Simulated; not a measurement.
# The band structure of HfS₂

HfS₂ (space group P3̄m1, No. 164), with a = 3.640 Å and c = 6.056 Å. The bands below were computed with PBE (a plane-wave cutoff of 420 eV and 9 × 9 × 6 k-points). Dots are the computed points. Zero is the top of the valence band.

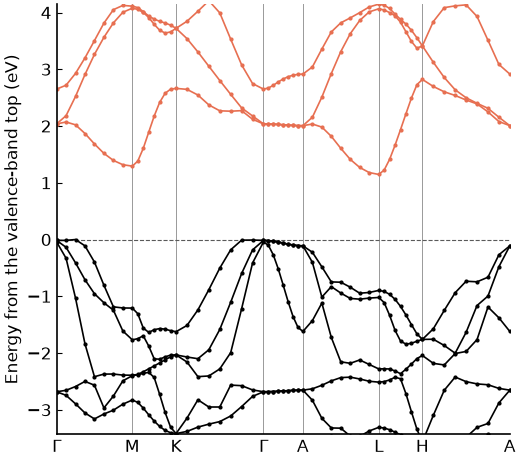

**Where on the path does the valence band peak?** Between Γ and M (about 25 % of the way from Γ). Another maximum, between Γ and K (about 13 % of the way from Γ), lies only 9 meV lower.

**Where is the bottom of the conduction band?** At L.

**Is the gap on this path direct, and how large is it?** Indirect, 1.15 eV; the smallest vertical gap is 1.98 eV.

PBE as a rule gives too small a gap, so the measured one is probably larger. Spin–orbit coupling is left out; with Hf in the crystal it would split and shift some of these bands, gaps included.

What the underlying runs cost (PBE, HfS2, 3 atoms, k-mesh 9×9×6, cutoff 420 eV), all on 4 threads of Intel Xeon 6975P-C (Granite Rapids), shared host:

| run | dense mesh | wall time |
| --- | --- | --- |
| SCF | – | 1 s |
| SCF, dense-mesh levels and bands, from a saved state | 18×18×8 | 3 s |
